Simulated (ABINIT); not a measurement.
# Quasiparticle gap of CsBH4 (F-43m) in ABINIT

Aim: the G0W0 gap of CsBH4 (F-43m) on LDA, step by step.

Main program and level: ABINIT 10.8.3; LDA and many-body steps on it, plane waves.

### Step 1. Starting point

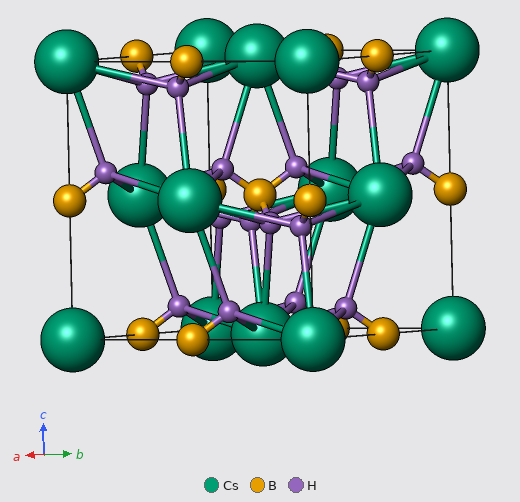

The starting structure, seen slightly off an axis (caesium teal, boron orange, hydrogen purple). This picture shows the conventional cell, with its axes. Bonds to atoms that aren't drawn are left out. Some periodic images of atoms are drawn too.

The cell and positions are those that the Materials Project relaxed with its own functionals (PBE, PBE+U or r2SCAN), kept fixed. Spin-orbit coupling is left out unless a step names it.

### Step 2. Ground state

This step: ABINIT 10.8.3; DFT, LDA, plane waves, norm-conserving pseudopotentials.

The ground-state density comes first.

File run.abi:

```
acell 3*1.0 Angstrom
rprim 
  0.000000000000 3.665985860000 3.665985860000
  3.665985860000 0.000000000000 3.665985860000
  3.665985860000 3.665985860000 0.000000000000
ntypat 3
znucl 55 5 1
natom 6
typat 1 2 3 3 3 3
xred 
  0.000000000000 0.000000000000 0.000000000000
  0.500000000000 0.500000000000 0.500000000000
  0.596621622500 0.596621622500 0.596621622500
  0.210135132500 0.596621622500 0.596621622500
  0.596621622500 0.596621622500 0.210135132500
  0.596621622500 0.210135132500 0.596621622500
pp_dirpath "pseudos"
pseudos "Cs.upf, B.upf, H.upf"
ecut 34
ngkpt 6 6 6
nshiftk 1
shiftk 0 0 0
kptopt 1
chksymbreak 0
nband 15
occopt 1
tolvrs 1e-10
nstep 60
prtwf 0
optforces 0
optstress 0
indata_prefix "in"
outdata_prefix "out"
tmpdata_prefix "tmp"
```

On the command line:

```console
$ OMP_NUM_THREADS=1 mpirun -n 4 abinit run.abi > log
```

Numbers of over 12 decimals in the logs are rounded to 6 here.

The program printed:

```text
.Version 10.8.3 of ABINIT. v10.8.2 released Aug 2026.

 Symmetries : space group F-4 3 m (#216); Bravais cF (face-center cubic)
================================================================================
 Values of the parameters that define the memory need of the present run
     intxc =       0    ionmov =       0      iscf =       7    lmnmax =       8
     lnmax =       8     mgfft =      54  mpssoang =       4    mqgrid =    3001
     natom =       6  nloc_mem =       1    nspden =       1   nspinor =       1
    nsppol =       1      nsym =      24    n1xccc =    2501    ntypat =       3
    occopt =       1   xclevel =       1
-    mband =          15        mffmem =           1         mkmem =           4
       mpw =        6315          nfft =      157464          nkpt =          16
================================================================================
  Rough estimation (10% accuracy) of disk space for files :
================================================================================

--------------------------------------------------------------------------------
------------- Echo of variables that govern the present computation ------------
--------------------------------------------------------------------------------
 -outvars: echo values of preprocessed input variables --------
            acell      1.8897261259E+00  1.8897261259E+00  1.8897261259E+00 Bohr

      chksymbreak           0
             ecut      3.40000000E+01 Hartree
-          fftalg         312

              ixc       -1012
              kpt      0.00000000E+00  0.00000000E+00  0.00000000E+00
                       1.66666667E-01  0.00000000E+00  0.00000000E+00
                       3.33333333E-01  0.00000000E+00  0.00000000E+00
                       5.00000000E-01  0.00000000E+00  0.00000000E+00
                       1.66666667E-01  1.66666667E-01  0.00000000E+00
                       3.33333333E-01  1.66666667E-01  0.00000000E+00
                       5.00000000E-01  1.66666667E-01  0.00000000E+00
                      -3.33333333E-01  1.66666667E-01  0.00000000E+00
                      -1.66666667E-01  1.66666667E-01  0.00000000E+00
   [... 5 further rows ...]
                      -3.33333333E-01  3.33333333E-01  1.66666667E-01
                      -3.33333333E-01  5.00000000E-01  1.66666667E-01
         kptrlatt        6    0    0      0    6    0      0    0    6
          kptrlen      5.87835623E+01
P           mkmem           4
            natom           6
            nband          15
            ngfft          54      54      54
             nkpt          16
            nstep          60
             nsym          24
           ntypat           3
              occ      2.000000  2.000000  2.000000  2.000000  2.000000  2.000000
                       2.000000  2.000000  0.000000  0.000000  0.000000  0.000000
[...]
optforces           0
        optstress           0
            prtwf           0
            rprim      0.0000000000E+00  3.6659858600E+00  3.6659858600E+00
[...]
spgroup         216

           tolvrs      1.00000000E-10

             xred      0.0000000000E+00  0.0000000000E+00  0.0000000000E+00
[...]
znucl       55.00000    5.00000    1.00000

================================================================================

 chkinp: Checking input parameters for consistency.

================================================================================
== DATASET  1 ==================================================================
-   mpi_nproc: 4, omp_nthreads: 1 (-1 if OMP is not activated)

--- !DatasetInfo
iteration_state: {dtset: 1, }
dimensions: {natom: 6, nkpt: 16, mband: 15, nsppol: 1, nspinor: 1, nspden: 1, mpw: 6315, }
cutoff_energies: {ecut:  34.0, pawecutdg:  -1.0, }
electrons: {nelect:   1.60000000E+01, charge:   0.00000000E+00, occopt:   1.00000000E+00, tsmear:   1.00000000E-02, }

 Real(R)+Recip(G) space primitive vectors, cartesian coordinates (Bohr,Bohr^-1):
 R(1)=  0.0000000  6.9277093  6.9277093  G(1)= -0.0721739  0.0721739  0.0721739
 R(2)=  6.9277093  0.0000000  6.9277093  G(2)=  0.0721739 -0.0721739  0.0721739
 R(3)=  6.9277093  6.9277093  0.0000000  G(3)=  0.0721739  0.0721739 -0.0721739
 Unit cell volume ucvol=  6.6496526E+02 bohr^3
 Angles (23,13,12)=  6.00000000E+01  6.00000000E+01  6.00000000E+01 degrees

 getcut: wavevector=  0.0000  0.0000  0.0000  ngfft=  54  54  54
         ecut(hartree)=     34.000   => boxcut(ratio)=   2.10055

--- Pseudopotential description ------------------------------------------------
- Cs Generated using ONCVPSP code by D. R. Hamann
- 55.00000   9.00000  201201                  znucl, zion, pspdat
12 -1012 3 -1 2328                            pspcod,pspxc,lmax,lloc,mmax
     nproj     2     2     2     2
  pspatm : epsatm=   21.68725381
         --- l  ekb(1:nproj) -->
[...]
pspatm: atomic psp has been read  and splines computed

- B Generated using ONCVPSP code by D. R. Hamann
-  5.00000   3.00000  180309                  znucl, zion, pspdat
12 -1012 1 -1 1498                            pspcod,pspxc,lmax,lloc,mmax
     nproj     2     2     0     0
  pspatm : epsatm=    3.19369156
         --- l  ekb(1:nproj) -->
[...]
pspatm: atomic psp has been read  and splines computed

- H Generated using ONCVPSP code by D. R. Hamann
-  1.00000   1.00000  180309                  znucl, zion, pspdat
12 -1012 1 -1 1180                            pspcod,pspxc,lmax,lloc,mmax
     nproj     2     1     0     0
  pspatm : epsatm=    0.35439867
         --- l  ekb(1:nproj) -->
[...]
1   -0.275071
 pspatm: atomic psp has been read  and splines computed

   4.20776641E+02                                ecore*ucvol(ha*bohr**3)
--------------------------------------------------------------------------------

_setup2: Arith. and geom. avg. npw (full set) are    6294.690    6294.675

================================================================================

--- !BeginCycle
iteration_state: {dtset: 1, }
solver: {iscf: 7, nstep: 60, nline: 4, wfoptalg: 0, }
tolerances: {tolvrs: 1.00E-10, }

     iter   Etot(hartree)      deltaE(h)  residm     vres2
 ETOT  1  -28.609220240205    -2.861E+01 2.614E-02 2.042E+03
 ETOT  2  -28.766255945316    -1.570E-01 2.249E-02 5.237E+01
 ETOT  3  -28.772993362620    -6.737E-03 1.209E-03 2.290E+01
 ETOT  4  -28.774452862985    -1.460E-03 1.179E-03 1.677E-01
 ETOT  5  -28.774463527331    -1.066E-05 4.108E-04 2.440E-02
 ETOT  6  -28.774464174025    -6.467E-07 3.579E-04 4.599E-03
 ETOT  7  -28.774464457313    -2.833E-07 1.730E-04 2.196E-04
 ETOT  8  -28.774464488284    -3.097E-08 1.692E-04 4.476E-06
 ETOT  9  -28.774464490208    -1.924E-09 5.917E-05 9.873E-08
 ETOT 10  -28.774464490345    -1.372E-10 6.905E-05 1.108E-07
 ETOT 11  -28.774464490375    -2.963E-11 2.489E-05 2.131E-08
 ETOT 12  -28.774464490379    -4.121E-12 3.095E-05 1.115E-10
 ETOT 13  -28.774464490380    -1.048E-12 7.964E-06 4.672E-11

 At SCF step   13       vres2   =  4.67E-11 < tolvrs=  1.00E-10 =>converged.

--- !ResultsGS
iteration_state: {dtset: 1, }
comment   : Summary of ground state results
lattice_vectors:
- [  0.0000000,   6.9277093,   6.9277093, ]
- [  6.9277093,   0.0000000,   6.9277093, ]
- [  6.9277093,   6.9277093,   0.0000000, ]
lattice_lengths: [   9.79726,    9.79726,    9.79726, ]
lattice_angles: [ 60.000,  60.000,  60.000, ] # degrees, (23, 13, 12)
lattice_volume:   6.6496526E+02
convergence: {deltae: -1.048E-12, res2:  4.672E-11, residm:  7.964E-06, diffor:  0.000E+00, }
etotal    :  -2.87744645E+01
entropy   :   0.00000000E+00
fermie    :  -7.04169207E-02
cartesian_stress_tensor: null
pressure_GPa: null
xred      :
- [  0.0000E+00,   0.0000E+00,   0.0000E+00, Cs]
- [  5.0000E-01,   5.0000E-01,   5.0000E-01,  B]
- [  5.9662E-01,   5.9662E-01,   5.9662E-01,  H]
- [  2.1014E-01,   5.9662E-01,   5.9662E-01,  H]
- [  5.9662E-01,   5.9662E-01,   2.1014E-01,  H]
- [  5.9662E-01,   2.1014E-01,   5.9662E-01,  H]
cartesian_forces: null
force_length_stats: {min: null, max: null, mean: null, }

 Integrated electronic density in atomic spheres:
 ------------------------------------------------
 Atom  Sphere_radius  Integrated_density
[...]
================================================================================

 ----iterations are completed or convergence reached----

 Mean square residual over all n,k,spin=   87.612E-09; max=  79.644E-07
 reduced coordinates (array xred) for    6 atoms
[...]
0.500000000000      0.500000000000      0.500000000000
       0.596621622500      0.596621622500      0.596621622500
       0.210135132500      0.596621622500      0.596621622500
       0.596621622500      0.596621622500      0.210135132500
       0.596621622500      0.210135132500      0.596621622500
 rms dE/dt=  0.0000E+00; max dE/dt=  0.0000E+00; dE/dt below (all hartree)
    1       0.000000000000      0.000000000000      0.000000000000
    2       0.000000000000      0.000000000000      0.000000000000
    3       0.000000000000      0.000000000000      0.000000000000
    4       0.000000000000      0.000000000000      0.000000000000
    5       0.000000000000      0.000000000000      0.000000000000
    6       0.000000000000      0.000000000000      0.000000000000

 cartesian coordinates (angstrom) at end:
    1      0.000000     0.000000     0.000000
    2      3.665986     3.665986     3.665986
    3      4.374413     4.374413     4.374413
    4      4.374413     2.957559     2.957559
    5      2.957559     2.957559     4.374413
    6      2.957559     4.374413     2.957559
 length scales=  1.889726125908  1.889726125908  1.889726125908 bohr
              =  1.000000000000  1.000000000000  1.000000000000 angstroms
 prteigrs : about to open file out_EIG
 Fermi (or HOMO) energy (hartree) =  -0.07042   Average Vxc (hartree)=  -0.28010
 Eigenvalues (hartree) for nkpt=  16  k points:
 kpt#   1, nband= 15, wtk=  0.00463, kpt=  0.0000  0.0000  0.0000 (reduced coord)
  -0.75550   -0.26885   -0.26641   -0.26641   -0.26641   -0.07138   -0.07138   -0.07138
   0.13815    0.17559    0.17559    0.17559    0.22152    0.22152    0.27265
 prteigrs : prtvol=0 or 1, do not print more k-points.

--- !EnergyTerms
iteration_state     : {dtset: 1, }
comment             : Components of total free energy in Hartree
kinetic             :  9.43980549959944E+00
hartree             :  4.96165296798376E+00
xc                  : -9.45782627656058E+00
Ewald energy        : -1.87394809583916E+01
psp_core            :  6.32779888580177E-01
local_psp           : -1.86258035853320E+01
non_local_psp       :  3.01440797374079E+00
total_energy        : -2.87744644903799E+01
total_energy_eV     : -7.82993067268994E+02
band_energy         : -4.13567205246430E+00

== END DATASET(S) ==============================================================
================================================================================

 -outvars: echo values of variables after computation  --------
           etotal     -2.8774464490E+01
            nband          15
             nkpt          16
          spgroup         216
 [... the other variables as echoed above ...]

 Calculation completed.
```

It took 23 s on 4 MPI ranks of Arm Neoverse V1, shared host; peak memory 0.44 GiB.

Numbers from this step:

```
total energy               : -782.9931 eV
gap                        : 5.297 eV
k of the valence top       : 0.5, 0.5, 0
k of the conduction bottom : 0.5, 0.5, 0
least direct gap           : 5.297 eV
```

The gap is direct, at (0.500, 0.500, 0.000).

(Part 1 of 3 ends here.)

[Paths, hosts, dates, memory and timing lines, banners, echoed tables and standing remarks are left out of the program output.]

[Logs are printed without paths, hosts, clocks, repeated set-up lines and the standing remarks that a program may print on its own settings, such as how far it seeks lower states.]

[Runs of the session that timed out or met a known fault of the program may be left out.]

[Hosts, paths, dates, database ids (printed as entryN), source tags and the programs' standing remarks are cut or masked in the printed files.]

[G0W0 gaps are taken among the corrected bands and points alone; a level outside them can change the order at an edge.]

[Where the unnamed code stands beside ABINIT at settings called matched, ABINIT's density can come from a denser mesh and the files from another edition; pairs whose starting gaps differed by over 0.03 eV were left out, so agreement reads better than it is.]
